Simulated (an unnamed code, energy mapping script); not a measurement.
# CrCl3 monolayer: exchange couplings from total energies

Wanted: the magnetic order of CrCl3 monolayer, its couplings and an estimate of its ordering temperature, by PBE+U (2.45 eV).

Calculated with the unnamed code; PBE with U = 2.45 eV on Cr d, ortho-atomic projectors; plane waves, U on orthogonalised atomic orbitals unless named otherwise, collinear spin, no spin–orbit coupling.

## 1. Set-up

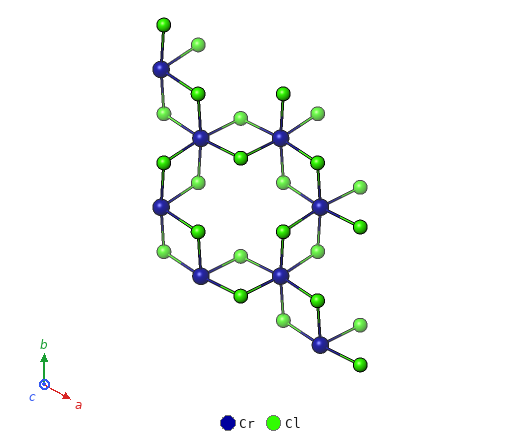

Start, viewed from above; chromium blue, chlorine green. 2×2×1 cells are drawn.

The cell holds 8 atoms: 2 Cr and 6 Cl. Cell: a = 5.996 Å, b = 5.996 Å, c = 17.681 Å, α = 90.0°, β = 90.0°, γ = 120.0°. It derives from CrCl3. one layer cut from the bulk crystal, unrelaxed, 15 A of vacuum. Vacuum lies along c.

As a file:

```cif
data_structure
_symmetry_space_group_name_H-M 'P 1'
_symmetry_Int_Tables_number 1
_cell_length_a 5.9960
_cell_length_b 5.9960
_cell_length_c 17.6806
_cell_angle_alpha 90.000
_cell_angle_beta 90.000
_cell_angle_gamma 119.955
_cell_volume 550.75
loop_
_atom_site_label
_atom_site_type_symbol
_atom_site_fract_x
_atom_site_fract_y
_atom_site_fract_z
_atom_site_occupancy
Cr1 Cr 0.48118 0.14909 0.50000 1
Cl2 Cl 0.81461 0.17160 0.57546 1
Cl3 Cl 0.45866 0.81566 0.42454 1
Cl4 Cl 0.45758 0.45891 0.57581 1
Cl5 Cl 0.17135 0.17269 0.42419 1
Cl6 Cl 0.17027 0.81594 0.57546 1
Cl7 Cl 0.81433 0.45999 0.42454 1
Cr8 Cr 0.14775 0.48251 0.50000 1
```

The cell comes from a database of computed structures, and need not be the one that the compound takes in experiment.

The U corrects the self-interaction that lets semilocal functionals spread d and f electrons too far. Its value here is typed, not computed.

## 2. Which atoms carry moments

One run in the crystal's own cell, under PBEsol with U = 3.85 eV on Cr d, ortho-atomic projectors, shows which elements keep a moment. Transition or f elements with 0.3 μB or more enter the spin model; moments induced on other atoms do not.

Contents of input.yaml:

```yaml
crystal:
  lattice:
    - [5.996021774, -3.0098e-05, 0.0]
    - [-2.993902, 5.195077279, 0.0]
    - [0.0, 0.0, 17.680622]
  atoms:
    - { symbol: Cr, position: [0.48118025, 0.14908575, 0.500001], spin: 3.0 }
    - { symbol: Cl, position: [0.814605, 0.171603, 0.575459] }
    - { symbol: Cl, position: [0.458663, 0.815661, 0.424543] }
    - { symbol: Cl, position: [0.4575795, 0.4589115, 0.575808] }
    - { symbol: Cl, position: [0.1713545, 0.1726865, 0.424194] }
    - { symbol: Cl, position: [0.170271, 0.815937, 0.575459] }
    - { symbol: Cl, position: [0.814329, 0.459995, 0.424543] }
    - { symbol: Cr, position: [0.14775375, 0.48251225, 0.500001], spin: 3.0 }
magnetization:
  spin_polarized: true
kpoints:
  mp_grid: { grid: [5, 5, 1] }
hamiltonian:
  xc: pbesol
  hubbard:
    sites: [{ species: Cr, l: d, u_eff: 3.85 }]
    projectors: ortho-atomic
scf:
  occupations: { method: fermi_dirac, width: 0.05 }
output:
  eigenvalues: true
```

The run is started by

```
$ dft run input.yaml --threads 4 --pin off --max-ram 8192MiB --backend cpu --events-out ev --progress --plain --runs-dir out
```

Numbers of over 12 decimals in the logs are rounded to 6 here.

The program printed:

```text
Engine: dft, aarch64-unknown-linux-gnu
Pseudopotentials: kind: paw
Pseudopotential: Cr, paw, valence charge 14, recommended cutoff 420 eV (normal), Cr.paw
Pseudopotential: Cl, paw, valence charge 7, recommended cutoff 420 eV (normal), Cl.paw
Functional definition: PBEsol
  exchange = pbesol_x
  correlation = pbesol_c
Crystal: 8 atoms, lattice volume = 550.746 Å³
Basis set: ecut = 420 eV, 10713 PW (Γ)
Bands: 46, of which v1, the nominal top of the filled ones, is band 35 counted from 1 (34 counted from 0)
Symmetry: 4 space group operations
Space group: C2/m (ITA 12), of the structure as read, at distance tolerance 8.2e-5 Å
Magnetic group: BNS 12.58 (UNI 65), of the structure as read, at distance tolerance 8.2e-5 Å
k-points: 9 of 25
Non-local potential: Cr, projectors of the file, l = 0: 3, l = 1: 2, l = 2: 3, l = 3: 1
Non-local potential: Cl, projectors of the file, l = 0: 2, l = 1: 2, l = 2: 2
PAW form: soft (Blöchl's): semilocal exchange-correlation on the pseudo side does not see the compensation charge
PAW frozen core: Cr, regenerated for the run's functional, and the local potential with it (the file was generated under x = pbe(κ = 0.804, μ = 0.219515), c = pbe(β = 0.066725))
PAW frozen core: Cl, regenerated for the run's functional, and the local potential with it (the file was generated under x = pbe(κ = 0.804, μ = 0.219515), c = pbe(β = 0.066725))
PAW one-centre angular grid: Cr, 590 points (default); XC on 64 Gauss nodes
PAW one-centre angular grid: Cl, 110 points (default); XC on 64 Gauss nodes
Initial density: superposition of atomic densities (neutral atoms: chi_scale 0, normalization atom)
Starting moments: Σ|m| = 6 μB on 2 of 8 sites
Initial wavefunctions: pseudopotential atomic-orbital guess
Functional: x = pbesol(κ = 0.804, μ = 0.123457), c = pbesol(β = 0.046)
SCF iter   1: F=—  HF=-13069.797205 eV  |F-HF|=—  |Δ(HF+E_count)|=         —  Δρ=3.76e-2 (↑3.76e-2 ↓2.12e-2)  dr2=2.13e1  dr2_m=8.91e-1  M=6.000 μB ∫|m|=6.604 μB  β_m=0.30  ethr=3.10e-3  ⟨swp⟩=10.1  Hψ=3967  notcnv=0
preconditioner: auto → Resta (q_TF=auto, 1.935 Å⁻¹)  ε∞=2.1  [insulator: Δε(μ)=1.192 eV  Ē_g=11.215 eV  σ=0.050 eV  W_gap=1.00  n_scr=64 (ndim 8)  ℏωp=11.6 eV  f_vac=0.653  D(μ)=0.00/eV (n_scr^D=0)  ε∞_Penn≈2.1  vacuum switching on, ρ_ref=9.1e-3 e/Å³]
spin=Collinear: Resta preconditioning applied to the charge; magnetization (m = ρ↑ − ρ↓) channel mixes plain (no charge-response kernel on spin).
SCF iter   2: F=—  HF=-13066.820220 eV  |F-HF|=—  |Δ(HF+E_count)|=    2.98e0  Δρ=1.20e-2 (↑1.20e-2 ↓9.67e-3)  dr2=7.06e-1  dr2_m=3.50e-1  M=6.000 μB ∫|m|=7.475 μB  β_m=1.00  ethr=3.10e-3  ⟨swp⟩=3.6  Hψ=2065  notcnv=0  defer=36
[...]
SCF iter  14: F=-13067.666360 eV  HF=-13067.666360 eV  |F-HF|=3.85e-8  |Δ(HF+E_count)|=   3.11e-7  Δρ=3.19e-6 (↑3.19e-6 ↓1.07e-6)  dr2=5.56e-8  dr2_m=1.41e-8  M=6.000 μB ∫|m|=7.201 μB  β_m=0.72  ethr=1.43e-10  ⟨swp⟩=11.9  Hψ=3637  notcnv=0
iter 15 met the thresholds in force, and the SCF goes on: an eigenvalue changes by 0.12 meV, over its tolerance of 0.06 meV (output.eigenvalues, Limitations)
SCF iter  15: F=-13067.666360 eV  HF=-13067.666360 eV  |F-HF|=5.35e-10  |Δ(HF+E_count)|=   2.22e-9  Δρ=5.09e-7 (↑5.09e-7 ↓3.78e-7)  dr2=3.20e-9  dr2_m=4.15e-10  M=6.000 μB ∫|m|=7.201 μB  β_m=1.00  ethr=7.94e-11  ⟨swp⟩=1.0  Hψ=2280  notcnv=0
Mixer restart at iter 15: flushing history
SCF iter  16: F=-13067.666360 eV  HF=-13067.666360 eV  |F-HF|=4.30e-8  |Δ(HF+E_count)|=   8.88e-9  Δρ=1.60e-6 (↑1.60e-6 ↓6.98e-7)  dr2=4.62e-8  dr2_m=1.24e-9  M=6.000 μB ∫|m|=7.201 μB  ethr=4.58e-12  ⟨swp⟩=1.0  Hψ=2483  notcnv=0
SCF 1 converged in 16 iterations: F = -13067.666360 eV  dr2 = 4.62e-8
[...]
SCF converged after 16 iterations
an eigenvalue changed by more than its tolerance at an iteration that met the thresholds in force, so the SCF went on 2 times, its first undamped step at iteration 15: the last check found none over its tolerance
Magnetization: 6.0000 μB (38.0000 up, 32.0000 down)
Absolute magnetization: 7.1972 μB (∫|ρ↑−ρ↓|, with the PAW one-centre terms)
Spin contamination: 0.1969 ħ² per cell (⟨S²⟩ above its minimum at these occupations)
Per-site moments (μB) at R_I (Å): [(2.838767, 0.969639), (-0.071974, 0.969639), (-0.071974, 0.969639), (-0.072072, 0.970044), (-0.072072, 0.970044), (-0.071974, 0.969639), (-0.071974, 0.969639), (2.838767, 0.969639)]
Free energy (F): -13067.666360 eV
Harris-Foulkes:  -13067.666360 eV  (|F-HF|=4.30e-8)
Internal energy: -13067.666360 eV  (E = F + TS)
E sigma→0 (E₀):  -13067.666360 eV
Fermi energy:    -2.859238 eV
--- Per-component energies (eV) ---
  E_band       = -1318.698550
  E_kinetic    = 1641.039177
  E_local      = -30974.872626  (includes V_loc(G=0)·N_el)
  E_nonlocal   = 338.137824
  E_hartree    = 14611.287304
  E_xc         = -907.535602
  E_vxc        = -1075.865751  (∫ρ·V_xc dr)
  E_hubbard    = 4.122911  (on-site DFT+U / exact-exchange correction)
  E_vhub       = -9.050518  (the Hubbard potential's part of the band-sum identity)
  E_paw        = -6186.329322  (= ΣΔE_a)
  E_vpaw       = -460.637113  (= ΣTr[D̂ρ^β])
  E_aug_tail   = 0.001305  (compensation charges beyond the density's cutoff)
  E_ewald      = 8405.692077
  E_core_change = 0.790592  (= ΣΔE_core)
  E_smearing   = -0.000000  (= −TS)
  E_closure    = -0.000000  (closes the sum)
  Σ components = -13067.666360   (vs F -13067.666360, Δ=0.00e0)
--- Band table (eV; the first three rows and the last of 18) ---
  k-point 0 ↑: bands = [... 31 lower, -5.0416, -4.9379, -4.7584, -4.4285, -4.4231, -4.1425, -4.1399, -1.6035, ... 7 higher]
  k-point 1 ↑: bands = [... 31 lower, -5.0344, -4.7407, -4.7257, -4.4559, -4.4403, -4.2234, -4.0893, -1.6023, ... 7 higher]
  k-point 2 ↑: bands = [... 31 lower, -4.9639, -4.6552, -4.6179, -4.4939, -4.3526, -4.3445, -4.0657, -1.6084, ... 7 higher]
  k-point 8 ↓: bands = [... 31 lower, -4.4387, 0.0189, 0.1459, 0.3022, 0.3621, 0.3847, 0.5222, 0.5661, ... 7 higher]
Occupation matrices written to <dir>
```

The job ended after 16 s (4 threads of Arm Neoverse V1, shared host; peak memory 1.3 GiB; 62 s of CPU time).

Spin moment in the sphere by atom:

| atom | spin moment in the sphere (μB) |
| --- | --- |
| Cr1 | 2.84 |
| Cl2 | -0.07 |
| Cl3 | -0.07 |
| Cl4 | -0.07 |
| Cl5 | -0.07 |
| Cl6 | -0.07 |
| Cl7 | -0.07 |
| Cr8 | 2.84 |

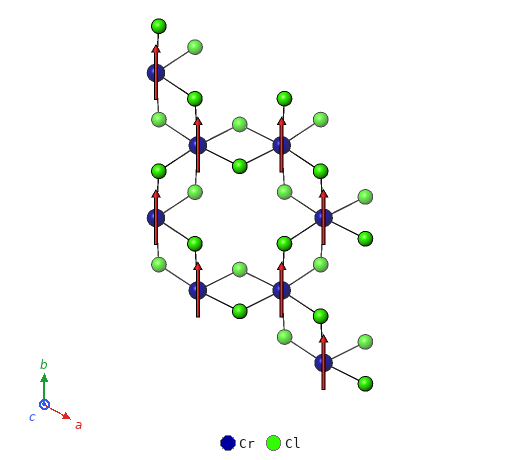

Spin moment in the sphere as arrows, the longest 2.84 μB. Up and down stand for the sign. Arrows give size and sign along the axis of quantisation, drawn up and down the page. 2×2×1 cells are drawn.

The run ends ferromagnetic; Cr carries the moments.

## 3. One set of occupation matrices for all orders

A corrected shell can settle in several orbital fillings. One parallel run, with an occupation width a fifth wider than the orders use, therefore is to supply the occupation matrices. All orders start from them.

input.yaml, as its differences from that of step 2:

```diff
@@ -19,8 +19,8 @@
 hamiltonian:
-  xc: pbesol
+  xc: pbe
   hubbard:
-    sites: [{ species: Cr, l: d, u_eff: 3.85 }]
+    sites: [{ species: Cr, l: d, u_eff: 2.45 }]
     projectors: ortho-atomic
 scf:
-  occupations: { method: fermi_dirac, width: 0.05 }
+  occupations: { method: fermi_dirac, width: 0.048 }
 output:
```

The program printed:

```text
[...]
Crystal: 8 atoms, lattice volume = 550.746 Å³
Basis set: ecut = 420 eV, 10713 PW (Γ)
Bands: 46, of which v1, the nominal top of the filled ones, is band 35 counted from 1 (34 counted from 0)
Symmetry: 4 space group operations
[...]
k-points: 9 of 25
[...]
Starting moments: Σ|m| = 6 μB on 2 of 8 sites
[...]
SCF iter   1: F=—  HF=-13241.461836 eV  |F-HF|=—  |Δ(HF+E_count)|=         —  Δρ=3.86e-2 (↑3.86e-2 ↓2.11e-2)  dr2=2.26e1  dr2_m=9.55e-1  M=6.000 μB ∫|m|=6.431 μB  β_m=0.30  ethr=3.10e-3  ⟨swp⟩=10.6  Hψ=3816  notcnv=0
[...]
SCF iter  15: F=-13238.798418 eV  HF=-13238.798418 eV  |F-HF|=8.37e-11  |Δ(HF+E_count)|=   1.42e-8  Δρ=3.83e-7 (↑3.83e-7 ↓2.15e-7)  dr2=7.73e-10  dr2_m=2.80e-10  M=6.000 μB ∫|m|=6.881 μB  ethr=6.35e-12  ⟨swp⟩=1.2  Hψ=2485  notcnv=0
SCF 1 converged in 15 iterations: F = -13238.798418 eV  dr2 = 7.73e-10
[...]
SCF converged after 15 iterations
[...]
Magnetization: 6.0000 μB (38.0000 up, 32.0000 down)
Absolute magnetization: 6.8762 μB (∫|ρ↑−ρ↓|, with the PAW one-centre terms)
[...]
Per-site moments (μB) at R_I (Å): [(2.762213, 0.969639), (-0.043868, 0.969639), (-0.043868, 0.969639), (-0.043966, 0.970044), (-0.043966, 0.970044), (-0.043868, 0.969639), (-0.043868, 0.969639), (2.762213, 0.969639)]
Free energy (F): -13238.798418 eV
[...]
Internal energy: -13238.798418 eV  (E = F + TS)
E sigma→0 (E₀):  -13238.798418 eV
Fermi energy:    -2.683021 eV
[...]
--- Band table (eV; the first three rows and the last of 18) ---
  k-point 0 ↑: bands = [... 31 lower, -4.7826, -4.7804, -4.4415, -4.3216, -4.3177, -4.0434, -4.0406, -1.4220, ... 7 higher]
  k-point 1 ↑: bands = [... 31 lower, -4.8328, -4.7006, -4.4002, -4.3536, -4.3413, -4.0471, -3.9457, -1.4219, ... 7 higher]
  k-point 2 ↑: bands = [... 31 lower, -4.8609, -4.6094, -4.3669, -4.3337, -4.2799, -4.1290, -3.8705, -1.4320, ... 7 higher]
  k-point 8 ↓: bands = [... 31 lower, -4.4268, -0.3593, -0.2615, -0.0574, 0.0009, 0.0927, 0.2274, 0.2385, ... 7 higher]
Occupation matrices written to <dir>
```

The job ended after 14 s (4 threads; peak memory 1.3 GiB).

This step gave:

```yaml
final_state: ferromagnetic
electrons_in_the_corrected_shells: 4.511, 4.511 e
largest_moment: 2.762 μB
```

(Part 1 of 3 ends here.)

[Logs and program files are shortened in this print: banners, set-up blocks, solver, clock and traceback lines can be left out without a mark of their own.]

[Logs are printed without paths, hosts, clocks, repeated set-up lines and the standing remarks that a program may print on its own settings, such as how far it seeks lower states.]

[Hosts, paths, dates, database ids (printed as entryN), source tags and the programs' standing remarks are cut or masked in the printed files.]

[Where a cell is said to come from a database of computed structures, the database is the Materials Project.]
